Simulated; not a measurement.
## Run report: C3H10Ge, molecular dynamics (part 1 of 4)

System: C3H10Ge.
Method: RKS r2SCAN-d3bj/6-31G*.

The geometry comes from this level: PBE0-D4/def2-TZVP. Figures and captions count atoms from 1; the log counts them from 0 in places.

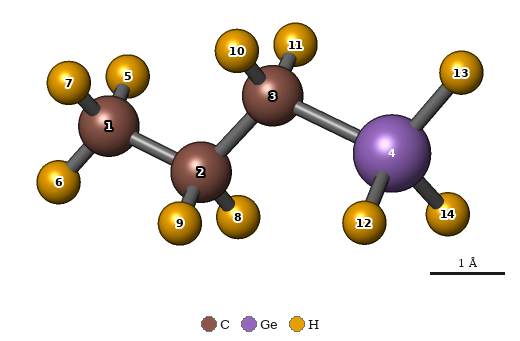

Fig. 1: The starting structure (ball-and-stick view, seen at a tilt; atoms are numbered from 1 in the order of the input). Sticks mark near contacts. Bond lengths as drawn: C–C 1.52 Å, C–Ge 1.96 Å, C–H 1.09 to 1.10 Å and Ge–H 1.54 Å.

## Key numbers

| quantity | value |
| --- | --- |
| outcome | finished |
| mean temperature over the second half | 174 K |
| trajectory | 50 steps, 25 fs |
| ensemble | nvt_langevin |
| temperature in the input | 300 K |
| time step | 0.5 fs |
| potential energy (last step) | −59781.7803 eV |
| mean-field energy (last step) | −59781.7042 eV |
| dispersion energy (last step) | −0.0760 eV |
| SCF solution under orbital rotations (last step) | stable |
| largest force (length of the vector) (last step) | 1.517 eV/Å |
| dipole moment (last step) | 0.57 D |
| hardware | 4 threads of Intel Xeon @ 2.80GHz, 23 GiB of memory available, shared host |
| wall time | 79 s (CPU time 4.9 min) |
| peak memory | 0.52 GiB |

## Notes

Warnings of the run: the dispersion correction has no parameters fitted for this combination and takes those fitted for r2SCAN with other terms. So short a trajectory is not equilibrated. The logged temperature at the start can lie below the typed one, since it is counted over all degrees of freedom. The temperature stays far from the 300 K of the thermostat over the second half: the run isn't equilibrated.

## The input
```yaml
crystal:
  periodic: [false, false, false]
  atoms:
    - {symbol: C, position_ang: [-0.660670, 1.962166, -0.324206]}
    - {symbol: C, position_ang: [-0.667028, 0.503892, 0.105540]}
    - {symbol: C, position_ang: [0.650117, -0.202195, -0.187428]}
    - {symbol: Ge, position_ang: [0.665430, -2.082776, 0.361189]}
    - {symbol: H, position_ang: [-0.477148, 2.053245, -1.398396]}
    - {symbol: H, position_ang: [-1.614262, 2.449077, -0.105662]}
    - {symbol: H, position_ang: [0.125548, 2.519477, 0.192646]}
    - {symbol: H, position_ang: [-1.485769, -0.020601, -0.399728]}
    - {symbol: H, position_ang: [-0.887500, 0.441513, 1.177098]}
    - {symbol: H, position_ang: [1.476503, 0.303109, 0.322724]}
    - {symbol: H, position_ang: [0.875231, -0.162592, -1.258051]}
    - {symbol: H, position_ang: [0.414263, -2.194844, 1.877251]}
    - {symbol: H, position_ang: [2.019123, -2.740699, 0.036913]}
    - {symbol: H, position_ang: [-0.446737, -2.858070, -0.370990]}
basis:
  gaussian: {orbitals: "6-31G*"}
hamiltonian: {xc: {name: r2SCAN}, dispersion: d3bj}
md: {timestep: 0.5 fs, n_steps: 50, ensemble: nvt_langevin, temperature: 300, initial_velocities: maxwell_boltzmann, friction: 0.01, seed: 89}
```

Command:
```bash
dft run in.yaml --threads 4 --pin off --events-out ev --progress --plain --max-ram 10444MiB
```

## Log
```
Warning: the engine holds no damping parameters fitted to this dispersion correction and functional, so the run takes those fitted to r2scan beside the three-body term, which d3bj leaves out (hamiltonian.dispersion, under Limitations)
Functional definition: r2SCAN
  name "r2SCAN"
  cite "Furness, Kaplan, Ning, Perdew & Sun, J. Phys. Chem. Lett. 11, 8208 (2020) doi:10.1021/acs.jpclett.0c02405"
  cite "Furness, Kaplan, Ning, Perdew & Sun, J. Phys. Chem. Lett. 11, 9248 (2020) doi:10.1021/acs.jpclett.0c03077"
  parent r2scan
  parameter k0 = 0.174
  parameter k1 = 0.065
  parameter a1 = 4.9479
  exchange = r2scan_x(k0 = k0, k1 = k1, a1 = a1)
  correlation = r2scan_c
1312 factors; their error is unknown
mean field evaluation 1: about -59774.2051 eV, gradient 5.7e1 eV
mean field evaluation 2: about -59765.6263 eV, gradient 8.0e1 eV
mean field evaluation 4: about -59781.9828 eV, gradient 3.1e0 eV
mean field evaluation 8: about -59782.0137 eV, gradient 8.1e-2 eV
mean field evaluation 16: about -59781.9456 eV, gradient 1.7e-4 eV
mean field -59781.94559549 eV, -2196.9459789763 hartree, gradient 5.1e-6 eV, S^2 0.000000; 0 other end points of the search recorded, 0 dependent functions left out
the calculation of the forces begins
reference -59781.94560706 eV, -2196.9459794012 hartree; 30, 30 occupied and 70, 70 virtual orbitals, 1312 factors
md step     0: t =     0.00 fs  T =   278.6 K  F+E_penalty+E_count = -59782.02273513 eV  E_kin = 0.504114 eV  (28 SCF iters)
these checks for a lower state are left out or cut short: starts, cluster_reference, orbital_swaps, neighbouring_geometries, increment
1312 factors; their error is unknown
mean field -59781.93770293 eV, -2196.9456889300 hartree, gradient 2.1e-5 eV, S^2 0.000000; 0 other end points of the search recorded, 0 dependent functions left out
the calculation of the forces begins
reference -59781.93771450 eV, -2196.9456893551 hartree; 30, 30 occupied and 70, 70 virtual orbitals, 1312 factors
md step     1: t =     0.50 fs  T =   264.1 K  F+E_penalty+E_count = -59782.01477069 eV  E_kin = 0.477861 eV  (29 SCF iters)
[... from here on the SCF iterations and repeated set-up lines of each step are left out, up to the last step ...]
md step     2: t =     1.00 fs  T =   249.4 K  F+E_penalty+E_count = -59781.99315459 eV  E_kin = 0.451375 eV  (30 SCF iters)
md step     3: t =     1.50 fs  T =   232.5 K  F+E_penalty+E_count = -59781.96247924 eV  E_kin = 0.420715 eV  (29 SCF iters)
md step     4: t =     2.00 fs  T =   215.2 K  F+E_penalty+E_count = -59781.92794645 eV  E_kin = 0.389516 eV  (29 SCF iters)
md step     5: t =     2.50 fs  T =   202.9 K  F+E_penalty+E_count = -59781.89459034 eV  E_kin = 0.367236 eV  (29 SCF iters)
md step     6: t =     3.00 fs  T =   182.4 K  F+E_penalty+E_count = -59781.86483542 eV  E_kin = 0.330141 eV  (29 SCF iters)
md step     7: t =     3.50 fs  T =   172.9 K  F+E_penalty+E_count = -59781.84045496 eV  E_kin = 0.312807 eV  (29 SCF iters)
md step     8: t =     4.00 fs  T =   168.4 K  F+E_penalty+E_count = -59781.82274239 eV  E_kin = 0.304751 eV  (29 SCF iters)
md step     9: t =     4.50 fs  T =   159.1 K  F+E_penalty+E_count = -59781.80960723 eV  E_kin = 0.287884 eV  (29 SCF iters)
md step    10: t =     5.00 fs  T =   131.4 K  F+E_penalty+E_count = -59781.79926619 eV  E_kin = 0.237748 eV  (29 SCF iters)
md step    11: t =     5.50 fs  T =   123.6 K  F+E_penalty+E_count = -59781.79126918 eV  E_kin = 0.223677 eV  (30 SCF iters)
md step    12: t =     6.00 fs  T =   122.5 K  F+E_penalty+E_count = -59781.78336809 eV  E_kin = 0.221702 eV  (29 SCF iters)
md step    13: t =     6.50 fs  T =   126.1 K  F+E_penalty+E_count = -59781.77502614 eV  E_kin = 0.228236 eV  (29 SCF iters)
md step    14: t =     7.00 fs  T =   115.7 K  F+E_penalty+E_count = -59781.76677213 eV  E_kin = 0.209295 eV  (30 SCF iters)
md step    15: t =     7.50 fs  T =   109.7 K  F+E_penalty+E_count = -59781.76034660 eV  E_kin = 0.198517 eV  (30 SCF iters)
md step    16: t =     8.00 fs  T =   106.4 K  F+E_penalty+E_count = -59781.76024165 eV  E_kin = 0.192556 eV  (30 SCF iters)
md step    17: t =     8.50 fs  T =   122.4 K  F+E_penalty+E_count = -59781.76906908 eV  E_kin = 0.221534 eV  (30 SCF iters)
md step    18: t =     9.00 fs  T =   133.4 K  F+E_penalty+E_count = -59781.78437460 eV  E_kin = 0.241352 eV  (30 SCF iters)
md step    19: t =     9.50 fs  T =   139.6 K  F+E_penalty+E_count = -59781.79853425 eV  E_kin = 0.252636 eV  (46 SCF iters)
md step    20: t =    10.00 fs  T =   143.2 K  F+E_penalty+E_count = -59781.80710006 eV  E_kin = 0.259081 eV  (29 SCF iters)
md step    21: t =    10.50 fs  T =   147.5 K  F+E_penalty+E_count = -59781.80891516 eV  E_kin = 0.266848 eV  (29 SCF iters)
md step    22: t =    11.00 fs  T =   140.4 K  F+E_penalty+E_count = -59781.80215054 eV  E_kin = 0.254072 eV  (29 SCF iters)
md step    23: t =    11.50 fs  T =   130.2 K  F+E_penalty+E_count = -59781.78886857 eV  E_kin = 0.235526 eV  (29 SCF iters)
md step    24: t =    12.00 fs  T =   122.7 K  F+E_penalty+E_count = -59781.77360453 eV  E_kin = 0.222090 eV  (29 SCF iters)
md step    25: t =    12.50 fs  T =   116.8 K  F+E_penalty+E_count = -59781.76205279 eV  E_kin = 0.211386 eV  (30 SCF iters)
md step    26: t =    13.00 fs  T =   114.0 K  F+E_penalty+E_count = -59781.75807284 eV  E_kin = 0.206278 eV  (30 SCF iters)
md step    27: t =    13.50 fs  T =   121.8 K  F+E_penalty+E_count = -59781.76055804 eV  E_kin = 0.220435 eV  (30 SCF iters)
md step    28: t =    14.00 fs  T =   139.3 K  F+E_penalty+E_count = -59781.76937667 eV  E_kin = 0.252124 eV  (30 SCF iters)
md step    29: t =    14.50 fs  T =   160.7 K  F+E_penalty+E_count = -59781.78114000 eV  E_kin = 0.290831 eV  (29 SCF iters)
md step    30: t =    15.00 fs  T =   161.3 K  F+E_penalty+E_count = -59781.78982290 eV  E_kin = 0.291822 eV  (29 SCF iters)
md step    31: t =    15.50 fs  T =   172.2 K  F+E_penalty+E_count = -59781.79278457 eV  E_kin = 0.311580 eV  (29 SCF iters)
md step    32: t =    16.00 fs  T =   172.8 K  F+E_penalty+E_count = -59781.79133023 eV  E_kin = 0.312770 eV  (29 SCF iters)
md step    33: t =    16.50 fs  T =   168.1 K  F+E_penalty+E_count = -59781.78628146 eV  E_kin = 0.304169 eV  (30 SCF iters)
md step    34: t =    17.00 fs  T =   171.8 K  F+E_penalty+E_count = -59781.77870044 eV  E_kin = 0.310893 eV  (29 SCF iters)
md step    35: t =    17.50 fs  T =   170.5 K  F+E_penalty+E_count = -59781.77072075 eV  E_kin = 0.308500 eV  (30 SCF iters)
md step    36: t =    18.00 fs  T =   162.6 K  F+E_penalty+E_count = -59781.76448205 eV  E_kin = 0.294158 eV  (31 SCF iters)
md step    37: t =    18.50 fs  T =   166.2 K  F+E_penalty+E_count = -59781.76400949 eV  E_kin = 0.300792 eV  (30 SCF iters)
md step    38: t =    19.00 fs  T =   164.9 K  F+E_penalty+E_count = -59781.77138616 eV  E_kin = 0.298404 eV  (30 SCF iters)
md step    39: t =    19.50 fs  T =   170.2 K  F+E_penalty+E_count = -59781.78510346 eV  E_kin = 0.308050 eV  (29 SCF iters)
md step    40: t =    20.00 fs  T =   183.3 K  F+E_penalty+E_count = -59781.80202916 eV  E_kin = 0.331708 eV  (29 SCF iters)
md step    41: t =    20.50 fs  T =   194.0 K  F+E_penalty+E_count = -59781.81821810 eV  E_kin = 0.351142 eV  (30 SCF iters)
md step    42: t =    21.00 fs  T =   185.7 K  F+E_penalty+E_count = -59781.82759826 eV  E_kin = 0.336097 eV  (29 SCF iters)
md step    43: t =    21.50 fs  T =   199.7 K  F+E_penalty+E_count = -59781.82873221 eV  E_kin = 0.361417 eV  (29 SCF iters)
md step    44: t =    22.00 fs  T =   202.2 K  F+E_penalty+E_count = -59781.82211304 eV  E_kin = 0.365856 eV  (29 SCF iters)
md step    45: t =    22.50 fs  T =   198.0 K  F+E_penalty+E_count = -59781.80920351 eV  E_kin = 0.358322 eV  (29 SCF iters)
md step    46: t =    23.00 fs  T =   204.9 K  F+E_penalty+E_count = -59781.79348355 eV  E_kin = 0.370777 eV  (29 SCF iters)
md step    47: t =    23.50 fs  T =   200.2 K  F+E_penalty+E_count = -59781.78053607 eV  E_kin = 0.362346 eV  (29 SCF iters)
md step    48: t =    24.00 fs  T =   210.3 K  F+E_penalty+E_count = -59781.77567504 eV  E_kin = 0.380488 eV  (29 SCF iters)
md step    49: t =    24.50 fs  T =   201.5 K  F+E_penalty+E_count = -59781.77765891 eV  E_kin = 0.364715 eV  (29 SCF iters)
these checks for a lower state are left out or cut short: starts, cluster_reference, orbital_swaps, neighbouring_geometries, increment
1312 factors; their error is unknown
mean field -59781.70423207 eV, -2196.9371090342 hartree, gradient 2.1e-5 eV, S^2 0.000000; 0 other end points of the search recorded, 0 dependent functions left out
the calculation of the forces begins
reference -59781.70424377 eV, -2196.9371094640 hartree; 30, 30 occupied and 70, 70 virtual orbitals, 1312 factors
1312 factors; their error is unknown
mean field evaluation 416: about -59781.7042 eV, gradient 3.8e-4 eV
mean field -59781.70423207 eV, -2196.9371090342 hartree, gradient 2.1e-5 eV, S^2 0.000000; 1 other end points of the search recorded, 0 dependent functions left out
the calculation of the forces begins
reference -59781.70424377 eV, -2196.9371094640 hartree; 30, 30 occupied and 70, 70 virtual orbitals, 1312 factors
md step    50: t =    25.00 fs  T =   209.5 K  F+E_penalty+E_count = -59781.78026191 eV  E_kin = 0.379187 eV  (46 SCF iters)
```

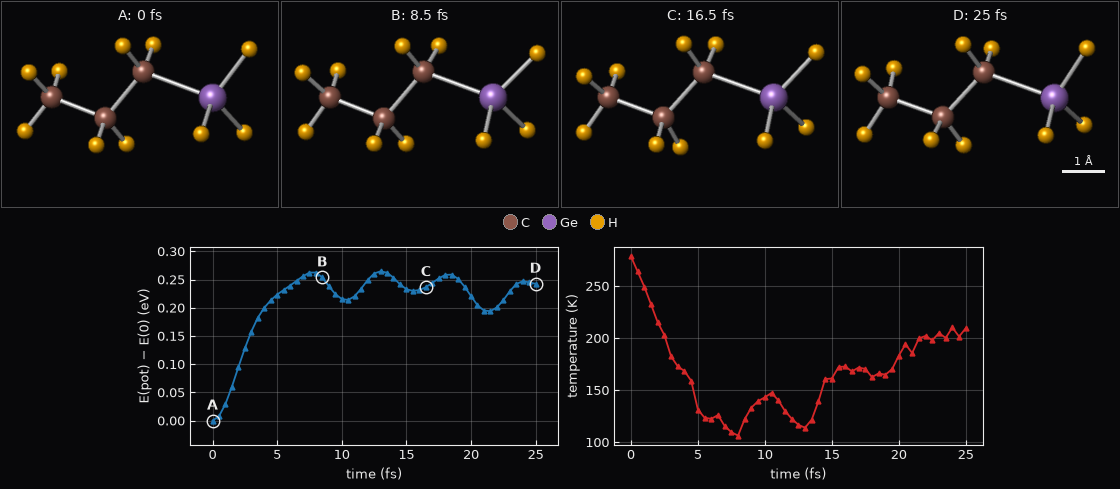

Fig. 2: Frames of the molecular dynamics (ball-and-stick, seen at a tilt) above the curves, on which the letters mark them. The trajectory kept here has 51 frames over 25 fs. The temperature starts at 279 K, ranges from 106 to 279 K and averages 174 K over the second half. The potential energy ends 0.242 eV above its first value. After an unweighted best fit of the last frame on the first, the root-mean-square displacement is 0.12 Å.

```
Total energy: -59781.78027361 eV, -2196.9399035091 hartree
Atom 0 at    -0.752849     2.035701    -0.240884 Å, force    -0.418561     0.344577    -0.484029 eV/Å
Atom 1 at    -0.702982     0.536926     0.113099 Å, force     0.214324     0.096442     0.602840 eV/Å
Atom 2 at     0.625233    -0.197245    -0.133523 Å, force     0.481915     0.854394     1.156705 eV/Å
Atom 3 at     0.685620    -2.138846     0.335480 Å, force     0.054942     0.789303    -0.570905 eV/Å
Atom 4 at    -0.416171     2.252037    -1.274055 Å, force    -0.286997    -0.278797     0.096767 eV/Å
Atom 5 at    -1.821966     2.417078    -0.138495 Å, force     1.277050    -0.301623    -0.022869 eV/Å
Atom 6 at    -0.071276     2.644018     0.379332 Å, force    -0.316587    -0.216281     0.187285 eV/Å
Atom 7 at    -1.498397     0.009253    -0.415349 Å, force    -0.285001    -0.072573    -0.042636 eV/Å
Atom 8 at    -0.903340     0.487722     1.184973 Å, force    -0.413023    -0.233802     0.238601 eV/Å
Atom 9 at     1.440750     0.315802     0.458508 Å, force    -0.578789    -0.375786    -0.611659 eV/Å
Atom 10 at     0.829219    -0.050371    -1.182275 Å, force     0.606649    -0.295657    -0.678699 eV/Å
Atom 11 at     0.305209    -2.412811     1.797385 Å, force    -0.298350     0.007723     0.001363 eV/Å
Atom 12 at     2.135163    -2.665785     0.218380 Å, force    -0.104188     0.002508    -0.187568 eV/Å
Atom 13 at    -0.248308    -2.764875    -0.730623 Å, force     0.066616    -0.320429     0.314802 eV/Å
Dipole moment:    -0.016615     0.117683    -0.008326 e Å
```

## Trajectory as extended XYZ (Å, eV, eV/Å), 51 frames, from step=0 to step=50
```
14
Properties=species:S:1:pos:R:3:forces:R:3 step=0 time_fs=0.0 energy=-59782.02273 temperature=278.6
C    -0.6607    1.9622   -0.3242    0.0191   0.0987  -0.0361
C    -0.6670    0.5039    0.1055   -0.1169  -0.0794   0.0675
C     0.6501   -0.2022   -0.1874    0.0994  -0.1147  -0.0039
Ge    0.6654   -2.0828    0.3612   -0.0074   0.0060   0.0011
H    -0.4771    2.0532   -1.3984    0.0255   0.0132  -0.1493
H    -1.6143    2.4491   -0.1057   -0.1309   0.0653   0.0305
H     0.1255    2.5195    0.1926    0.1091   0.0778   0.0713
H    -1.4858   -0.0206   -0.3997   -0.1143  -0.0732  -0.0753
H    -0.8875    0.4415    1.1771   -0.0277  -0.0060   0.1529
H     1.4765    0.3031    0.3227    0.1125   0.0705   0.0741
H     0.8752   -0.1626   -1.2581    0.0276   0.0046  -0.1494
H     0.4143   -2.1948    1.8773   -0.0058  -0.0121   0.0302
H     2.0191   -2.7407    0.0369    0.0306  -0.0271  -0.0037
H    -0.4467   -2.8581   -0.3710   -0.0208  -0.0237  -0.0097
14
Properties=species:S:1:pos:R:3:forces:R:3 step=1 time_fs=0.5 energy=-59782.01477 temperature=264.1
C    -0.6625    1.9630   -0.3204    0.0873   0.2411  -0.1087
C    -0.6689    0.5053    0.1068    0.1291  -0.0038  -0.0300
C     0.6480   -0.2025   -0.1878    0.3728   0.0445   0.3384
Ge    0.6666   -2.0832    0.3603   -0.0556  -0.0302   0.2559
H    -0.4751    2.0603   -1.3932   -0.0143  -0.0240  -0.1801
H    -1.6181    2.4452   -0.1047   -0.1652   0.0826   0.0295
H     0.1203    2.5397    0.1861    0.0543  -0.0552   0.1166
H    -1.4793   -0.0195   -0.4000   -0.2759  -0.1224  -0.1392
H    -0.8879    0.4477    1.1737   -0.0593  -0.0586   0.3109
H     1.4795    0.3137    0.3269   -0.1314  -0.1183  -0.0989
H     0.8780   -0.1742   -1.2537    0.0246   0.0601  -0.2780
H     0.3971   -2.2044    1.8878    0.0590   0.0100  -0.2024
H     2.0129   -2.7547    0.0322    0.0454   0.0052   0.0206
H    -0.4388   -2.8598   -0.3760   -0.0707  -0.0312  -0.0346
14
Properties=species:S:1:pos:R:3:forces:R:3 step=2 time_fs=1.0 energy=-59781.99315 temperature=249.4
C    -0.6645    1.9638   -0.3166    0.1192   0.3939  -0.1942
C    -0.6710    0.5067    0.1081    0.3554   0.0584  -0.0937
C     0.6462   -0.2027   -0.1883    0.5963   0.1885   0.6621
Ge    0.6677   -2.0836    0.3593   -0.1058  -0.0632   0.4805
H    -0.4743    2.0669   -1.3884   -0.0495  -0.0615  -0.2081
H    -1.6223    2.4427   -0.1041   -0.1759   0.0826   0.0283
H     0.1148    2.5597    0.1787    0.0108  -0.1828   0.1680
H    -1.4742   -0.0188   -0.4003   -0.4131  -0.1591  -0.1875
H    -0.8877    0.4542    1.1718   -0.0858  -0.1113   0.4246
H     1.4824    0.3240    0.3304   -0.3419  -0.2878  -0.2493
H     0.8809   -0.1856   -1.2494    0.0238   0.1131  -0.4118
H     0.3801   -2.2128    1.8975    0.1216   0.0300  -0.4066
H     2.0068   -2.7682    0.0276    0.0615   0.0355   0.0443
H    -0.4310   -2.8615   -0.3813   -0.1166  -0.0362  -0.0566
```
